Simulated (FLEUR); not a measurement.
**FeS2 (Marcasite): parallel and opposed starts**

A self-consistent run ends on one state, which hangs on the start. Several orders of FeS2 (Marcasite) are started in FLEUR and their energies compared.

Main program and level: FLEUR MaX-R8.1; PBE with U = 4.5 eV on Fe d; all-electron FLAPW, Dirac cores, scalar-relativistic bands.

The database entry behind the starting cell differs from later determinations by our own check (an axis about 0.6 % short against later determinations), so it need not match the best structure at ambient conditions.

### 1. The starting structure

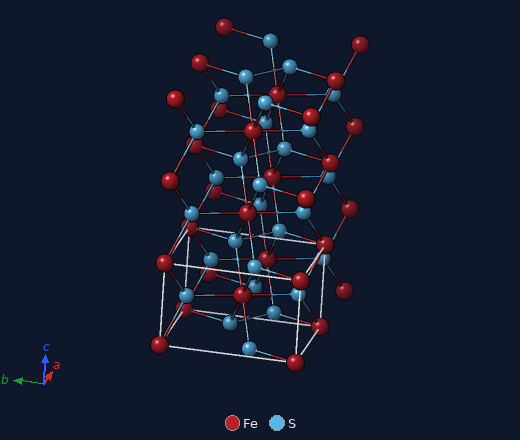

The starting structure, seen from a free direction (iron red, sulfur blue). 2×1×3 cells are drawn. Some periodic images of atoms are drawn too.

Coordinates:

```cif
data_structure
_symmetry_space_group_name_H-M 'Pnnm'
_symmetry_Int_Tables_number 58
_cell_length_a 4.4400
_cell_length_b 5.3900
_cell_length_c 3.3700
_cell_angle_alpha 90.000
_cell_angle_beta 90.000
_cell_angle_gamma 90.000
_cell_volume 80.65
loop_
_atom_site_label
_atom_site_type_symbol
_atom_site_symmetry_multiplicity
_atom_site_Wyckoff_symbol
_atom_site_fract_x
_atom_site_fract_y
_atom_site_fract_z
_atom_site_occupancy
Fe1 Fe 2 a 0.00000 0.00000 0.00000 1
S1 S 4 g 0.20300 0.37500 0.00000 1
```

### 2. Start 1: ferro ++

The parallel start is the test of whether parallel moments hold. A Hubbard U acts on the open shell, since semilocal functionals spread its electrons too much.

inpgen writes inp.xml from crystal.txt; cutoffs, mixing, functional, smearing and local orbitals are then set in the file. The k list default-1 (kpts.xml, not shown) is a Γ-centred 6×4×8 mesh; where the ranks do not divide the number of points, some are split in two of half the weight.

The input, inp.xml:

```
<?xml version="1.0" encoding="UTF-8" standalone="no"?>
<fleurInput fleurInputVersion="0.39">
   <comment>
      FeS2
   </comment>
   <calculationSetup>
      <cutoffs Kmax="4.4" Gmax="13.2" GmaxXC="13.2" numbands="0"/>
      <scfLoop itmax="120" minDistance="0.0001" maxIterBroyd="15" imix="Anderson" alpha="0.05" precondParam="0.0" spinf="2.0" sdNocoIR="T"/>
      <coreElectrons ctail="T" frcor="F" kcrel="0" coretail_lmax="0"/>
      <xcFunctional name="pbe" relativisticCorrections="F"/>
      <magnetism jspins="2"/>
      <soc l_soc="F" theta="0.0" phi="0.0" spav="F"/>
      <expertModes spex="0" secvar="F"/>
      <geometryOptimization l_f="F" forcealpha="1.0" forcemix="BFGS" epsdisp="0.00001" epsforce="0.00001"/>
      <ldaU l_linMix="F" mixParam="0.05" spinf="1.0"/>
   </calculationSetup>
   <cell>
      <bzIntegration valenceElectrons="56.0" mode="hist" fermiSmearingEnergy="0.00183747">
         <kPointListSelection listName="default-1"/>
         <xi:include xmlns:xi="http://www.w3.org/2001/XInclude" href="kpts.xml"> </xi:include>
      </bzIntegration>
      <xi:include xmlns:xi="http://www.w3.org/2001/XInclude" href="sym.xml"> </xi:include>
      <bulkLattice scale="1.0">
         <bravaisMatrix>
            <row-1>    8.3903839932240007     0.0000000000000000     0.0000000000000000</row-1>
            <row-2>    0.0000000000000000    10.1856238115939988     0.0000000000000000</row-2>
            <row-3>    0.0000000000000000     0.0000000000000000     6.3683770399019997</row-3>
         </bravaisMatrix>
      </bulkLattice>
   </cell>
   <atomSpecies>
      <species name="Iron (Fe) 4.000" element="Fe" atomicNumber="26">
         <mtSphere radius="2.47" gridPoints="817" logIncrement="0.015"/>
         <atomicCutoffs lmax="10" lnonsphr="8"/>
         <electronConfig flipSpins="F">
            <coreConfig>(1s1/2) (2s1/2) (2p1/2) (2p3/2)</coreConfig>
            <valenceConfig>(3s1/2) (3p1/2) (3p3/2) (4s1/2) (3d3/2) (3d5/2)</valenceConfig>
            <stateOccupation state="(3d3/2)" spinUp="2.0" spinDown="0.4"/>
            <stateOccupation state="(3d5/2)" spinUp="3.0" spinDown="0.6"/>
         </electronConfig>
         <energyParameters s="4" p="4" d="3" f="4"/>
         <ldaU l="2" U="4.5" J="0.0" l_amf="F"/>
         <lo type="SCLO" l="0" n="3" eDeriv="0"/>
         <lo type="SCLO" l="1" n="3" eDeriv="0"/>
      </species>
      <species name="Sulfur (S)" element="S" atomicNumber="16">
         <mtSphere radius="1.61" gridPoints="533" logIncrement="0.021"/>
         <atomicCutoffs lmax="6" lnonsphr="4"/>
         <electronConfig flipSpins="F">
            <coreConfig>(1s1/2) (2s1/2) (2p1/2) (2p3/2)</coreConfig>
            <valenceConfig>(3s1/2) (3p1/2) (3p3/2)</valenceConfig>
            <stateOccupation state="(3p1/2)" spinUp="0.666667" spinDown="0.666667"/>
            <stateOccupation state="(3p3/2)" spinUp="1.333333" spinDown="1.333333"/>
         </electronConfig>
         <energyParameters s="3" p="3" d="3" f="4"/>
      </species>
   </atomSpecies>
   <atomGroups>
      <atomGroup species="Iron (Fe) 4.000">
         <relPos label="                   1">.0000000000 .0000000000 .0000000000</relPos>
         <relPos label="                   2">1.000/2.000 1.000/2.000 1.000/2.000</relPos>
         <force calculate="T" relaxXYZ="TTT"/>
      </atomGroup>
      <atomGroup species="Sulfur (S)">
         <relPos label="                   3">.2030000000 3.000/8.000 .0000000000</relPos>
         <relPos label="                   4">.2970000000 -1.000/8.000 1.000/2.000</relPos>
         <relPos label="                   5">-.2030000000 -3.000/8.000 .0000000000</relPos>
         <relPos label="                   6">-.2970000000 1.000/8.000 1.000/2.000</relPos>
         <force calculate="T" relaxXYZ="TTT"/>
      </atomGroup>
   </atomGroups>
   <output dos="F" band="F" slice="F">
      <bandDOS minEnergy="-.5*Htr" maxEnergy="0.5*Htr" sigma="0.015" storeEVData="T"/>
      <plotting iplot="0" polar="F">
         <plot TwoD="T" vec1="  1.0  0.0  0.0" vec2="  0.0  1.0  0.0" vec3="  0.0  0.0  1.0" zero="  0.0  0.0  0.0" file="plot"/>
      </plotting>
      <moessbauerParams electricFieldGradient="F" isomerShift="F" coreHyperfine="F" valenceHyperfine="F"/>
   </output>
</fleurInput>
```

The input, crystal.txt:

```
FeS2
&input film=F cartesian=F /
4.44000000000  0.00000000000  0.00000000000
0.00000000000  5.39000000000  0.00000000000
0.00000000000  0.00000000000  3.37000000000
1.8897261246
1.0 1.0 1.0

6
26 0.00000000000  0.00000000000  0.00000000000 : 4.000
26 0.50000000000  0.50000000000  0.50000000000 : 4.000
16 0.20300000000  0.37500000000  0.00000000000
16 0.29700000000  0.87500000000  0.50000000000
16 0.79700000000  0.62500000000  0.00000000000
16 0.70300000000  0.12500000000  0.50000000000

&kpt div1=6 div2=4 div3=8 gamma=T /
```

Command:

```console
$ OMP_NUM_THREADS=1 inpgen -f crystal.txt > inpgen.log  # inp.xml is then edited as shown
$ OMP_NUM_THREADS=1 mpirun -n 4 fleur_MPI > fleur.log
```

What it wrote:

```text
Welcome to FLEUR        (www.flapw.de)
      MaX-Release 8.1          (www.max-centre.eu)

 ========== k-point set info ==========
 Selected k-point list: default-1
 k-point list type: mesh
 6 x 4 x 8
 Number of k points: 60

 ------------Calculation Setup---------------------------
 Number of MPI-tasks      :            4
 Number of PE/node        :            4
 Number of OMP-threads    :            1
 k-points in parallel     :            4
 pe's per k-point         :            1
 No of k-point loops      :           15
 Eigenvalue solver        :       lapack
 Number of basis functions:          830
 Approximate size of matrices (H+S) per k-point:         0.010 GB
 --------------------------------------------------------
 no density matrix found ... skipping LDA+U
 Reset of history
 Iteration:     1   Distance:      32.64920889 me/bohr^3
 Iteration:     2   Distance:      26.10183513 me/bohr^3
 Iteration:     3   Distance:      24.21157423 me/bohr^3
 Iteration:     4   Distance:      15.97784457 me/bohr^3
 Iteration:     5   Distance:       8.68389810 me/bohr^3
 Iteration:     6   Distance:       3.84759878 me/bohr^3
 Iteration:     7   Distance:       3.51862222 me/bohr^3
 Iteration:     8   Distance:       2.10686118 me/bohr^3
 Iteration:     9   Distance:       2.26690299 me/bohr^3
 Iteration:    10   Distance:       0.69082420 me/bohr^3
[... 21 iterations left out ...]
 Iteration:    32   Distance:       0.00187824 me/bohr^3
 Iteration:    33   Distance:       0.00112945 me/bohr^3
 Iteration:    34   Distance:       0.00095197 me/bohr^3
 Iteration:    35   Distance:       0.00076691 me/bohr^3
 Iteration:    36   Distance:       0.00077741 me/bohr^3
 Iteration:    37   Distance:       0.00055598 me/bohr^3
 Iteration:    38   Distance:       0.00031413 me/bohr^3
 Iteration:    39   Distance:       0.00022860 me/bohr^3
 Iteration:    40   Distance:       0.00013449 me/bohr^3
 Iteration:    41   Distance:       0.00005730 me/bohr^3

 ********************************************************************
 Run finished successfully
 Stop message:
   all done
 ********************************************************************

--- out.xml (last complete iteration) ---
<iteration numberForCurrentRun="   41" overallNumber="   41">
         [... left out ...]
         <bandgap value="0.0087312063" units="eV"/>
         <sumValenceSingleParticleEnergies value="-23.3755021595" units="Htr"/>
         <FermiEnergy value="0.3974988046" units="Htr"/>
         <valenceDensity>
            <mtCharges spin="1">
               <mtCharge atomType="1" total="9.0213001" s="1.2452859" p="3.3662772" d="4.3477559" f="0.0472361"/>
               <mtCharge atomType="2" total="1.2308020" s="0.4911385" p="0.7130700" d="0.0250126" f="0.0013856"/>
            </mtCharges>
            <mtCharges spin="2">
               <mtCharge atomType="1" total="6.8524080" s="1.2255399" p="3.3476057" d="2.2156843" f="0.0473400"/>
               <mtCharge atomType="2" total="1.2771350" s="0.4768363" p="0.7760920" d="0.0230299" f="0.0010390"/>
            </mtCharges>
            <spinDependentCharge spin="1" total="29.9955842" interstitial="7.0297760" mtSpheres="22.9658082"/>
            <spinDependentCharge spin="2" total="26.0044158" interstitial="7.1910598" mtSpheres="18.8133560"/>
            <totalCharge value="56.0000000000"/>
         </valenceDensity>
         [... left out ...]
         <allElectronCharges>
            <spinDependentCharge spin="1" total="59.9955842" interstitial="7.0364722" mtSpheres="52.9591120"/>
            <spinDependentCharge spin="2" total="56.0044158" interstitial="7.1977731" mtSpheres="48.8066427"/>
            <totalCharge value="115.9999999702"/>
         </allElectronCharges>
         <magneticMomentsInMTSpheres units="muBohr">
            <globalMagMoment atomType="1" vec="0.00000   0.00000   2.16889"/>
            <localMagMoment atomType="1" vec="0.00000   0.00000   2.16889"/>
            <globalMagMoment atomType="2" vec="0.00000   0.00000  -0.04633"/>
            <localMagMoment atomType="2" vec="0.00000   0.00000  -0.04633"/>
         </magneticMomentsInMTSpheres>
         <moessbauerParams unitsHFF="kG" unitsIS="e/bohr^3" unitsEFG="Htr/bohr^2">
         </moessbauerParams>
         <totalEnergy value="    -4142.1829841587" units="Htr">
            <sumOfEigenvalues value="    -2352.0477562674">
               <coreElectrons value="-2328.6722541079"/>
               <valenceElectrons value="-23.3755021595"/>
            </sumOfEigenvalues>
            <densityCoulombPotentialIntegral value="-6258.3869101918"/>
            <densityEffectivePotentialIntegral value="-6536.7286055708"/>
            <chargeDenXCDenIntegral value="-214.8406945197"/>
            <FockExchangeEnergyValence value="0.0000000000"/>
            <FockExchangeEnergyCore value="0.0000000000"/>
            <atomTypeDependentContributions atomType="1">
               <electronNucleiInteractionDifferentMTs value="3052.6106261881"/>
               <MadelungTerm value="-9.6766439100"/>
            </atomTypeDependentContributions>
            <atomTypeDependentContributions atomType="2">
               <electronNucleiInteractionDifferentMTs value="1855.3609332517"/>
               <MadelungTerm value="-66.0454384879"/>
            </atomTypeDependentContributions>
            <dftUCorrection value="-0.8639579912"/>
            <tkbTimesEntropy value="0.0005157703"/>
            <freeEnergy value="-4142.1834999291"/>
            <extrapolationTo0K value="-4142.1832420439"/>
         </totalEnergy>
         <ldaUDensityMatrix>
            <densityMatrixFor spin="1" atomType="1" uIndex="1" l="2" U="4.50000000" J="0.00000000">
               (+0.84070,+0.00000) (+0.00000,+0.00000) (-0.03956,+0.04358) (+0.00000,+0.00000) (-0.01423,+0.04922)
               (+0.00000,+0.00000) (+0.89093,+0.00000) (+0.00000,+0.00000) (-0.00129,+0.00644) (+0.00000,+0.00000)
               (-0.03956,-0.04358) (+0.00000,+0.00000) (+0.88450,+0.00000) (+0.00000,+0.00000) (-0.03956,+0.04358)
               (+0.00000,+0.00000) (-0.00129,-0.00644) (+0.00000,+0.00000) (+0.89093,+0.00000) (+0.00000,+0.00000)
               (-0.01423,-0.04922) (+0.00000,+0.00000) (-0.03956,-0.04358) (+0.00000,+0.00000) (+0.84070,+0.00000)
            </densityMatrixFor>
            <densityMatrixFor spin="2" atomType="1" uIndex="1" l="2" U="4.50000000" J="0.00000000">
               (+0.48655,+0.00000) (+0.00000,+0.00000) (-0.01131,-0.09605) (+0.00000,+0.00000) (+0.12318,+0.24139)
               (+0.00000,+0.00000) (+0.55878,+0.00000) (+0.00000,+0.00000) (+0.19331,-0.15676) (+0.00000,+0.00000)
               (-0.01131,+0.09605) (+0.00000,+0.00000) (+0.12503,+0.00000) (+0.00000,+0.00000) (-0.01131,-0.09605)
               (+0.00000,+0.00000) (+0.19331,+0.15676) (+0.00000,+0.00000) (+0.55878,+0.00000) (+0.00000,+0.00000)
               (+0.12318,-0.24139) (+0.00000,+0.00000) (-0.01131,+0.09605) (+0.00000,+0.00000) (+0.48655,+0.00000)
            </densityMatrixFor>
         </ldaUDensityMatrix>
         <ldaUDensityMatrixConvergence>
            <distance spin="1" distance="0.000002"/>
            <distance spin="2" distance="0.000004"/>
         </ldaUDensityMatrixConvergence>
         <densityConvergence units="me/bohr^3">
            <chargeDensity spin="1" distance="0.0000342349"/>
            <chargeDensity spin="2" distance="0.0000424289"/>
            <overallChargeDensity distance="0.0000572993"/>
            <spinDensity distance="0.0000515876"/>
         </densityConvergence>
      </iteration>
```

Elapsed: 6.3 min, on 4 MPI ranks of Arm Neoverse V1, shared host; peak memory 0.4 GiB.

Spin moment in the muffin-tin sphere by atom:

```
atom  spin moment in the muffin-tin sphere (μB)
 Fe1                                       2.17
 Fe2                                       2.17
  S3                                      -0.05
  S4                                      -0.05
  S5                                      -0.05
  S6                                      -0.05
```

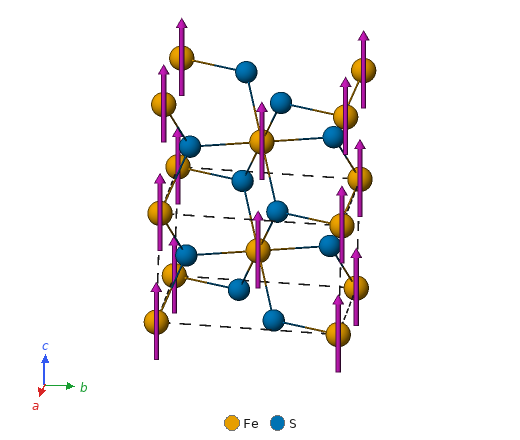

Spin moment in the muffin-tin sphere as arrows, the longest 2.17 μB. Up and down stand for the sign. Arrows give size and sign along the axis of quantisation, drawn up and down the page. 1×1×2 cells are drawn. Some periodic images of atoms are drawn too.

Numbers from this step:

| Quantity | Value |
| --- | --- |
| free energy | -112714.5551 eV |
| program's band gap on this mesh (in a metal only a level spacing) | 0.008731 eV |
| magnetization | 3.991 μB |
| final state | ferromagnetic |

After 41 cycles the largest moment stands at 2.17 μB.

[end of part 1 of 3]

[Logs and program files are shortened in this print: banners, set-up blocks, solver, clock and traceback lines can be left out without a mark of their own.]

[Logs are printed without paths, hosts, clocks, repeated set-up lines and the standing remarks that a program may print on its own settings, such as how far it seeks lower states.]

[Hosts, paths, dates, database ids (printed as entryN), source tags and the programs' standing remarks are cut or masked in the printed files.]

[Where a cell is said to come from a database of computed structures, the database is the Materials Project.]
